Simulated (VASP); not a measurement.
# ZnS (Sphalerite): structure and properties in VASP

How well does r2SCAN reproduce what experiment finds for ZnS (Sphalerite)? The cell is relaxed first, and properties follow on it. The steps: full relaxation (r2SCAN), second relaxation, density, ELF and potential (r2SCAN), bands along the symmetry lines (r2SCAN), density of states (r2SCAN), optical spectrum (r2SCAN), band structure (HSE06) and bands along the symmetry lines (TB-mBJ). The start is a cell from a database of measured crystal structures.

Method: r2SCAN; plane waves and PAW (Zn, S), in the first sound run; inputs show where later runs differ, in VASP 6.6.1.

Experimental background.

“On the Surface Hardening of Zinc Sulfide Windows by Gallium Sulfide” (2024, pmc:11595366) reports for ZnS, sphalerite (zinc blende), by powder X-ray diffraction (untreated commercial multispectral-grade CVD/HIP polycrystalline window): lattice constant a (cubic a, untreated; bracketed figure appears to be the next digit …) 5.411 Å [commercial polycrystalline ceramic window; bracketed digit ambiguous (next digit or …].

“Electronic, vibrational, and thermodynamic properties of ZnS (zincblende and rocksalt structure)” (2009, arxiv:0911.5022) quotes from earlier work for ZnS, zincblende (literature value, sample not described, 19 K): band gap (direct gap E0 at Gamma) 3.85 eV [literature value at 19 K; includes electron-phonon renormalization, which the paper puts …].

### Step 1. The starting structure

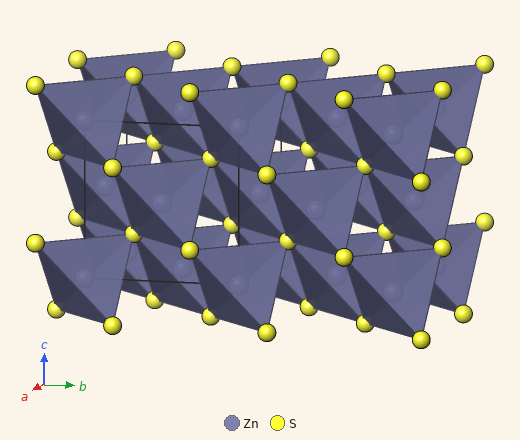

Start, viewed slightly off an axis; zinc blue, sulfur yellow. 1×2×1 cells are drawn. This picture shows the conventional cell, with its axes. Some periodic images of atoms are drawn too.

Structure file:

```cif
data_structure
_symmetry_space_group_name_H-M 'P 1'
_symmetry_Int_Tables_number 1
_cell_length_a 3.8250
_cell_length_b 3.8250
_cell_length_c 3.8250
_cell_angle_alpha 60.000
_cell_angle_beta 60.000
_cell_angle_gamma 60.000
_cell_volume 39.57
loop_
_atom_site_label
_atom_site_type_symbol
_atom_site_fract_x
_atom_site_fract_y
_atom_site_fract_z
_atom_site_occupancy
Zn1 Zn 0.00000 0.00000 0.00000 1
S2 S 0.25000 0.25000 0.25000 1
```

### Step 2. Full relaxation (r2SCAN)

Properties are meant for the cell that this level of theory prefers, so cell and atoms are relaxed first (ISIF = 3) until forces and stress are small; EDIFFG sets the threshold. r2SCAN adds the kinetic-energy density, costs more than a GGA and is run with LASPH.

File INCAR:

```
SYSTEM = ZnS
PREC = Accurate
ENCUT = 400
EDIFF = 1E-06
NELM = 100
ISMEAR = 0
SIGMA = 0.05
LREAL = .FALSE.
ALGO = Normal
METAGGA = R2SCAN
LASPH = .TRUE.
NBANDS = 15
LORBIT = 11
LWAVE = .FALSE.
LCHARG = .FALSE.
KPAR = 2
IBRION = 2
NSW = 60
ISIF = 3
EDIFFG = -0.01
```

File POSCAR:

```
ZnS
1.0
    0.0000000000      2.7046500000      2.7046500000
    2.7046500000      0.0000000000      2.7046500000
    2.7046500000      2.7046500000      0.0000000000
Zn S
1 1
Direct
    0.0000000000      0.0000000000      0.0000000000
    0.2500000000      0.2500000000      0.2500000000
```

File KPOINTS:

```
Automatic mesh
0
Gamma
7 7 7
0 0 0
```

The projector-augmented-wave data sets are Zn and S (PBE family, release 64).

Started as:

```
$ mpirun -np 2 vasp_std
```

Log:

```text
[banner, memory and clock lines left out]
running    2 mpi-ranks, on    1 nodes
 distrk:  each k-point on    1 cores,    2 groups
 distr:  one band on    1 cores,    1 groups

 POSCAR found type information on POSCAR ZnS
 POSCAR found :  2 types and       2 ions
|                                                                             |
|               ----> ADVICE to this user running VASP <----                  |
|                                                                             |
|     You enforced a specific xc type in the INCAR file but a different       |
|     [... a line on the potential file left out ...]
|     I HOPE YOU KNOW WHAT YOU ARE DOING!                                     |
|                                                                             |

 LDA part: xc-table for (None), standard interpolation
 POSCAR, INCAR and KPOINTS ok, starting setup
 FFT: planning ... GRIDC
 FFT: planning ... GRID_SOFT
 FFT: planning ... GRID
 WAVECAR not read
 entering main loop
       N       E                     dE             d eps       ncg     rms          rms(c)
DAV:   1     0.664396851253E+02    0.66440E+02   -0.79329E+03   600   0.123E+03
DAV:   2    -0.168705753550E+02   -0.83310E+02   -0.78102E+02   684   0.245E+02
DAV:   3    -0.218864687278E+02   -0.50159E+01   -0.49987E+01   733   0.626E+01
DAV:   4    -0.219350555837E+02   -0.48587E-01   -0.48580E-01   712   0.651E+00
DAV:   5    -0.219356407443E+02   -0.58516E-03   -0.58515E-03   789   0.659E-01    0.705E+00
DAV:   6    -0.188717134667E+02    0.30639E+01   -0.15248E+00   663   0.396E+01    0.634E+00
DAV:   7    -0.188415966806E+02    0.30117E-01   -0.42862E-01   733   0.110E+01    0.367E+00
DAV:   8    -0.188572803056E+02   -0.15684E-01   -0.31614E-02   663   0.173E+00    0.117E+00
DAV:   9    -0.188589714416E+02   -0.16911E-02   -0.29607E-03   776   0.125E+00    0.985E-02
DAV:  10    -0.188590965122E+02   -0.12507E-03   -0.83314E-04   705   0.306E-01    0.726E-02
DAV:  11    -0.188591341785E+02   -0.37666E-04   -0.20773E-04   761   0.377E-01    0.305E-02
DAV:  12    -0.188591379158E+02   -0.37373E-05   -0.62703E-05   754   0.209E-01    0.905E-03
DAV:  13    -0.188591405268E+02   -0.26110E-05   -0.65365E-06   775   0.562E-02    0.424E-03
DAV:  14    -0.188591433387E+02   -0.28119E-05   -0.15391E-06   455   0.105E-02    0.128E-03
DAV:  15    -0.188591437096E+02   -0.37086E-06   -0.39226E-08   342   0.305E-03
   1 F= -.18859144E+02 E0= -.18859144E+02  d E =-.188591E+02
 curvature:   0.00 expect dE= 0.000E+00 dE for cont linesearch  0.000E+00
 trial: gam= 0.00000 g(F)=  0.127E-43 g(S)=  0.570E-02 ort = 0.000E+00 (trialstep = 0.100E+01)
 search vector abs. value=  0.570E-02
 bond charge predicted
       N       E                     dE             d eps       ncg     rms          rms(c)
DAV:   1    -0.189368015793E+02   -0.77658E-01   -0.84590E-01   726   0.202E+01    0.202E+00
DAV:   2    -0.188708351687E+02    0.65966E-01   -0.19379E-01   740   0.149E+01    0.803E-01
DAV:   3    -0.188638180540E+02    0.70171E-02   -0.65601E-03   677   0.855E-01    0.366E-01
DAV:   4    -0.188616008552E+02    0.22172E-02   -0.13393E-03   789   0.578E-01    0.191E-01
DAV:   5    -0.188614211901E+02    0.17967E-03   -0.29341E-04   859   0.196E-01    0.713E-02
DAV:   6    -0.188613590109E+02    0.62179E-04   -0.49339E-05   871   0.110E-01    0.151E-02
DAV:   7    -0.188613603250E+02   -0.13141E-05   -0.11567E-05   614   0.297E-02    0.608E-03
DAV:   8    -0.188613616923E+02   -0.13673E-05   -0.28008E-07   342   0.785E-03    0.162E-03
DAV:   9    -0.188613618317E+02   -0.13934E-06   -0.13690E-07   307   0.679E-03
   2 F= -.18861362E+02 E0= -.18861362E+02  d E =-.221812E-02
 trial-energy change:   -0.002218  1 .order   -0.001802   -0.005696    0.002091
 step:   0.7855(harm=  0.7315)  dis= 0.00000  next Energy=   -18.861582 (dE=-0.244E-02)
 bond charge predicted
       N       E                     dE             d eps       ncg     rms          rms(c)
DAV:   1    -0.188650817969E+02   -0.37201E-02   -0.39486E-02   705   0.450E+00    0.428E-01
DAV:   2    -0.188619353866E+02    0.31464E-02   -0.82482E-03   740   0.273E+00    0.173E-01
DAV:   3    -0.188616264281E+02    0.30896E-03   -0.28342E-04   663   0.147E-01    0.797E-02
DAV:   4    -0.188615478329E+02    0.78595E-04   -0.44382E-05   775   0.811E-02    0.363E-02
DAV:   5    -0.188615559500E+02   -0.81171E-05   -0.17421E-05   884   0.576E-02    0.703E-03
DAV:   6    -0.188615570846E+02   -0.11347E-05   -0.45042E-06   621   0.196E-02    0.367E-03
DAV:   7    -0.188615565293E+02    0.55531E-06   -0.10018E-07   307   0.755E-03
   3 F= -.18861557E+02 E0= -.18861557E+02  d E =-.241282E-02
 curvature:  -0.35 expect dE=-0.929E-05 dE for cont linesearch -0.929E-05
 trial: gam= 0.00000 g(F)=  0.491E-44 g(S)=  0.265E-04 ort =-0.388E-03 (trialstep = 0.957E+00)
 search vector abs. value=  0.265E-04
 reached required accuracy - stopping structural energy minimisation
```

Run time: 1.9 min. Hardware: 2 MPI ranks of AMD EPYC 7R43, shared host; peak memory 0.25 GiB; 3.7 min of CPU time.

The logs omit lines about the potential files and the build; timing stands in the text.

OUTCAR, selected parts (step 2):

```text
ion  position               nearest neighbor table
   1  0.000  0.000  0.000-   2 2.34   2 2.34   2 2.34   2 2.34
   2  0.250  0.250  0.250-   1 2.34   1 2.34   1 2.34   1 2.34

  LATTYP: Found a face centered cubic cell.
 ALAT       =     5.4093000000

 Subroutine GETGRP returns: Found 24 space group operations
 (whereof 24 operations were pure point group operations)

The static configuration has the point symmetry T_d .

 Found     20 irreducible k-points:

   k-points           NKPTS =     20   k-points in BZ     NKDIM =     20   number of bands    NBANDS=     15

   dimension x,y,z NGX =    28 NGY =   28 NGZ =   28
   dimension x,y,z NGXF=    56 NGYF=   56 NGZF=   56

   ENCUT  =  400.0 eV  29.40 Ry    5.42 a.u.   6.24  6.24  6.24*2*pi/ulx,y,z

   NELECT =      18.0000    total number of electrons

 k-points in reciprocal lattice and weights: Automatic mesh
   0.00000000  0.00000000  0.00000000       0.003
   0.14285714  0.00000000  0.00000000       0.023
   0.28571429  0.00000000  0.00000000       0.023
   0.42857143  0.00000000  0.00000000       0.023
   0.14285714  0.14285714  0.00000000       0.017
   0.28571429  0.14285714  0.00000000       0.070
   0.42857143  0.14285714  0.00000000       0.070
  -0.42857143  0.14285714  0.00000000       0.070
  -0.28571429  0.14285714  0.00000000       0.070
[...]
-0.42857143  0.42857143  0.14285714       0.070
  -0.28571429  0.42857143  0.14285714       0.070

 average (electrostatic) potential at core
       1 -41.6823       2 -91.5063

 E-fermi :   2.1658

 k-point     1 :       0.0000    0.0000    0.0000
  band No.  band energies     occupation
    ...
      5      -4.0310      2.00000
      6      -4.0310      2.00000
      7       1.9554      2.00000
      8       1.9554      2.00000
      9       1.9554      2.00000
     10       4.6900      0.00000
     11       8.8461      0.00000
     12       8.8463      0.00000
     13       8.8463      0.00000
     14      14.2737      0.00000
    ...

 k-point     2 :       0.1429    0.0000    0.0000
  band No.  band energies     occupation
    ...
      5      -4.0327      2.00000
      6      -4.0327      2.00000
      7       0.6124      2.00000
      8       1.7596      2.00000
      9       1.7597      2.00000
     10       5.6151      0.00000
     11       8.7759      0.00000
     12       9.1790      0.00000
     13       9.1792      0.00000
     14      13.5601      0.00000
    ...

 k-point     3 :       0.2857    0.0000    0.0000
  band No.  band energies     occupation
    ...
      5      -4.0258      2.00000
      6      -4.0257      2.00000
      7      -1.4191      2.00000
      8       1.3681      2.00000
      9       1.3681      2.00000
     10       5.9954      0.00000
     11       9.5106      0.00000
     12       9.5108      0.00000
     13       9.8499      0.00000
     14      13.6798      0.00000
    ...

  Total        0.0191305      0.0191305      0.0191305      0.0000000      0.0000000      0.0000000
  in kB        0.7870778      0.7870778      0.7870778      0.0000000      0.0000000      0.0000000
  external PRESSURE =       0.7870778 kB  Pullay stress =       0.0000000 kB

  energy-cutoff  :      400.00
  volume of cell :       38.94
      direct lattice vectors                 reciprocal lattice vectors
     0.000000000  2.690273677  2.690273677    -0.185854697  0.185854697  0.185854697
     2.690273677  0.000000000  2.690273677     0.185854697 -0.185854697  0.185854697
     2.690273677  2.690273677 -0.000000000     0.185854697  0.185854697 -0.185854697

 POSITION                                       TOTAL-FORCE (eV/Angst)
 -----------------------------------------------------------------------------------
      0.00000      0.00000      0.00000         0.000000      0.000000     -0.000000
      1.34514      1.34514      1.34514        -0.000000     -0.000000      0.000000
 -----------------------------------------------------------------------------------
    total drift:                                0.000012      0.000012      0.000011

  FREE ENERGIE OF THE ION-ELECTRON SYSTEM (eV)
  ---------------------------------------------------
  free  energy   TOTEN  =       -18.8615565293 eV

  energy  without entropy=      -18.8615565293  energy(sigma->0) =      -18.86155653

 reached required accuracy - stopping structural energy minimisation

 total charge
# of ion       s       p       d       tot
------------------------------------------
    1        0.504   0.486   9.818  10.808
    2        1.302   2.471   0.000   3.773
--------------------------------------------------
tot          1.806   2.956   9.818  14.580

[... 3 further parts left out ...]
```

CONTCAR:

```
ZnS
   1.00000000000000
     0.0000000000000000    2.6902736767048099    2.6902736767048099
     2.6902736767048099    0.0000000000000000    2.6902736767048099
     2.6902736767048099    2.6902736767048099   -0.0000000000000000
  Zn              S
     1     1
Direct
     0.0000000000000000    0.0000000000000000    0.0000000000000000
     0.2500000000000000    0.2500000000000000    0.2500000000000000
```

The gap is read on the k-mesh alone, so it is an upper bound where the band edges lie off the mesh. The PAW data sets were made with PBE, which is usual practice but a small mismatch for other functionals. The run keeps the 24 symmetry operations of its start, so it cannot find a distortion of lower symmetry.

Step by step:

| step | energy less that of the first step (eV) | largest force (eV/Å) | pressure (GPa) | volume (Å³) |
| --- | --- | --- | --- | --- |
| 1 | 0.0000 | 0.0000 | -1.14 | 39.57 |
| 2 | -0.0022 | 0.0000 | 0.43 | 38.77 |
| 3 | -0.0024 | 0.0000 | 0.08 | 38.94 |

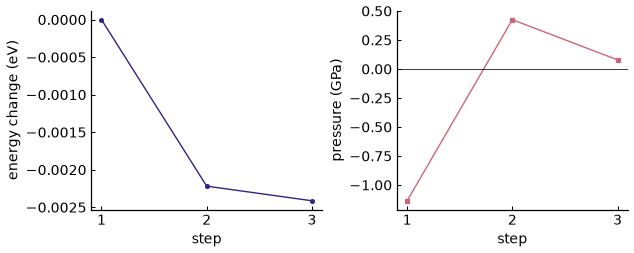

Energy and pressure along the relaxation.

| conventional cell, symmetrised | before | after | change |
| --- | --- | --- | --- |
| a (Å) | 5.409 | 5.381 | -0.5 % |
| b (Å) | 5.409 | 5.381 | -0.5 % |
| c (Å) | 5.409 | 5.381 | -0.5 % |
| volume (Å³/atom) | 19.78 | 19.47 | -1.6 % |

Final coordinates:

```xyz
2
Lattice="0.0000 2.6903 2.6903 2.6903 0.0000 2.6903 2.6903 2.6903 0.0000" Properties=species:S:1:pos:R:3 pbc="T T T"
Zn    0.0000    0.0000    0.0000
S     1.3451    1.3451    1.3451
```

Numbers from this step:

* electrons: 18
* bands: 15
* irreducible k-points: 20
* symmetry operations: 24
* free energy (TOTEN): -18.86 eV
* Fermi energy: 2.166 eV
* pressure: 0.07871 GPa
* metallic: no
* valence top at k: 0, 0, 0
* conduction bottom at k: 0, 0, 0
* least direct gap at k: 0, 0, 0
* SCF cycles over all ionic steps: 31
* gap on the k-mesh: 2.735 eV
* least direct gap on the k-mesh: 2.735 eV

It ends with forces that vanish by symmetry and a pressure of 0.08 GPa. The volume lies -1.6 % from that of the database's start, which holds the thermal and zero-point expansion of its experiment.

### Step 3. Second relaxation

The basis stayed that of the start cell while the cell moved. A rerun from the cell reached resets it; the error of the finite cutoff stays.

INCAR is that of step 2.

File POSCAR:

```
ZnS
1.0
    0.0000000000      2.6902736767      2.6902736767
    2.6902736767      0.0000000000      2.6902736767
    2.6902736767      2.6902736767      0.0000000000
Zn S
1 1
Direct
    0.0000000000      0.0000000000      0.0000000000
    0.2500000000      0.2500000000      0.2500000000
```

KPOINTS is that of step 2.

Started as:

```
$ mpirun -np 2 vasp_std
```

Log:

```text
[banner, memory and clock lines left out]
running    2 mpi-ranks, on    1 nodes
 distrk:  each k-point on    1 cores,    2 groups
 distr:  one band on    1 cores,    1 groups

 POSCAR found type information on POSCAR ZnS
 POSCAR found :  2 types and       2 ions
 [... a notice as in an earlier step ...]

 LDA part: xc-table for (None), standard interpolation
 POSCAR, INCAR and KPOINTS ok, starting setup
 FFT: planning ... GRIDC
 FFT: planning ... GRID_SOFT
 FFT: planning ... GRID
 WAVECAR not read
 entering main loop
       N       E                     dE             d eps       ncg     rms          rms(c)
DAV:   1     0.651008361133E+02    0.65101E+02   -0.77831E+03   600   0.119E+03
DAV:   2    -0.169484563015E+02   -0.82049E+02   -0.78243E+02   684   0.239E+02
DAV:   3    -0.218814200402E+02   -0.49330E+01   -0.49171E+01   691   0.626E+01
DAV:   4    -0.219295365305E+02   -0.48116E-01   -0.48105E-01   733   0.643E+00
DAV:   5    -0.219301048547E+02   -0.56832E-03   -0.56831E-03   754   0.667E-01    0.727E+00
DAV:   6    -0.188743795117E+02    0.30557E+01   -0.15301E+00   663   0.399E+01    0.649E+00
DAV:   7    -0.188432387028E+02    0.31141E-01   -0.43077E-01   733   0.111E+01    0.375E+00
DAV:   8    -0.188584802135E+02   -0.15242E-01   -0.32209E-02   656   0.175E+00    0.118E+00
DAV:   9    -0.188599670468E+02   -0.14868E-02   -0.30828E-03   769   0.131E+00    0.103E-01
DAV:  10    -0.188600832826E+02   -0.11624E-03   -0.85279E-04   712   0.314E-01    0.723E-02
DAV:  11    -0.188601170113E+02   -0.33729E-04   -0.22877E-04   768   0.414E-01    0.389E-02
DAV:  12    -0.188601221473E+02   -0.51360E-05   -0.79269E-05   740   0.244E-01    0.955E-03
DAV:  13    -0.188601233055E+02   -0.11582E-05   -0.60562E-06   761   0.465E-02    0.466E-03
DAV:  14    -0.188601265823E+02   -0.32768E-05   -0.10122E-06   349   0.791E-03    0.169E-03
DAV:  15    -0.188601271844E+02   -0.60212E-06   -0.64374E-08   328   0.370E-03
   1 F= -.18860127E+02 E0= -.18860127E+02  d E =-.188601E+02
 curvature:   0.00 expect dE= 0.000E+00 dE for cont linesearch  0.000E+00
 trial: gam= 0.00000 g(F)=  0.108E-43 g(S)=  0.209E-04 ort = 0.000E+00 (trialstep = 0.100E+01)
 search vector abs. value=  0.209E-04
 reached required accuracy - stopping structural energy minimisation
```

The job ended after 41 s (2 MPI ranks; peak memory 0.25 GiB; 80 s of CPU time).

Parts of OUTCAR (step 3):

```text
  LATTYP: Found a face centered cubic cell.
 ALAT       =     5.3805473534

The static configuration has the point symmetry T_d .

 Found     20 irreducible k-points:

   ENCUT  =  400.0 eV  29.40 Ry    5.42 a.u.   6.20  6.20  6.20*2*pi/ulx,y,z

   NELECT =      18.0000    total number of electrons

 E-fermi :   2.1659

 k-point     1 :       0.0000    0.0000    0.0000
  band No.  band energies     occupation
    ...
      5      -4.0302      2.00000
      6      -4.0302      2.00000
      7       1.9556      2.00000
      8       1.9556      2.00000
      9       1.9556      2.00000
     10       4.6900      0.00000
     11       8.8460      0.00000
     12       8.8462      0.00000
     13       8.8462      0.00000
     14      14.2738      0.00000
    ...

 k-point     2 :       0.1429    0.0000    0.0000
  band No.  band energies     occupation
    ...
      5      -4.0320      2.00000
      6      -4.0320      2.00000
      7       0.6126      2.00000
      8       1.7599      2.00000
      9       1.7599      2.00000
     10       5.6151      0.00000
     11       8.7758      0.00000
     12       9.1789      0.00000
     13       9.1791      0.00000
     14      13.5602      0.00000
    ...

  Total        0.0169886      0.0169886      0.0169886     -0.0000000     -0.0000000     -0.0000000
  in kB        0.6989540      0.6989540      0.6989540     -0.0000000     -0.0000000     -0.0000000
  external PRESSURE =       0.6989540 kB  Pullay stress =       0.0000000 kB

  energy-cutoff  :      400.00
  volume of cell :       38.94
      direct lattice vectors                 reciprocal lattice vectors
     0.000000000  2.690273677  2.690273677    -0.185854697  0.185854697  0.185854697
     2.690273677  0.000000000  2.690273677     0.185854697 -0.185854697  0.185854697
     2.690273677  2.690273677  0.000000000     0.185854697  0.185854697 -0.185854697

 POSITION                                       TOTAL-FORCE (eV/Angst)
 -----------------------------------------------------------------------------------
      0.00000      0.00000      0.00000        -0.000000     -0.000000     -0.000000
      1.34514      1.34514      1.34514         0.000000      0.000000      0.000000
 -----------------------------------------------------------------------------------
    total drift:                                0.000012      0.000012      0.000011

  FREE ENERGIE OF THE ION-ELECTRON SYSTEM (eV)
  ---------------------------------------------------
  free  energy   TOTEN  =       -18.8601271844 eV

  energy  without entropy=      -18.8601271844  energy(sigma->0) =      -18.86012718

 total charge
# of ion       s       p       d       tot
------------------------------------------
    1        0.504   0.486   9.818  10.808
    2        1.302   2.470   0.000   3.773
--------------------------------------------------
tot          1.806   2.956   9.818  14.580

[... 5 parts as in an earlier step ...]

[... 6 further parts left out ...]
```

Little changed from the start: no atom moved by 0.005 Å and no cell edge by 0.1 %.

This step gave:

- pressure: 0.06990 GPa
- SCF cycles over all ionic steps: 15
- gap on the k-mesh: 2.734 eV
- least direct gap on the k-mesh: 2.734 eV

It ends with forces that vanish by symmetry and a pressure of 0.07 GPa. The volume moved by under 0.01 %: the run met its threshold at the first step.

[end of part 1 of 4]

[Lines on the potential files, build, host, timing and source positions are cut from VASP's logs without a mark.]

[Logs are printed without paths, hosts, clocks, repeated set-up lines and the standing remarks that a program may print on its own settings, such as how far it seeks lower states.]

[Hosts, paths, dates, database ids (printed as entryN), source tags and the programs' standing remarks are cut or masked in the printed files.]

[A measured line is paired with the nearest computed mode of its activity, which favours agreement.]

[In band tables of VASP the shares of atoms and orbitals are scaled to a sum of 1 inside the atoms' spheres.]
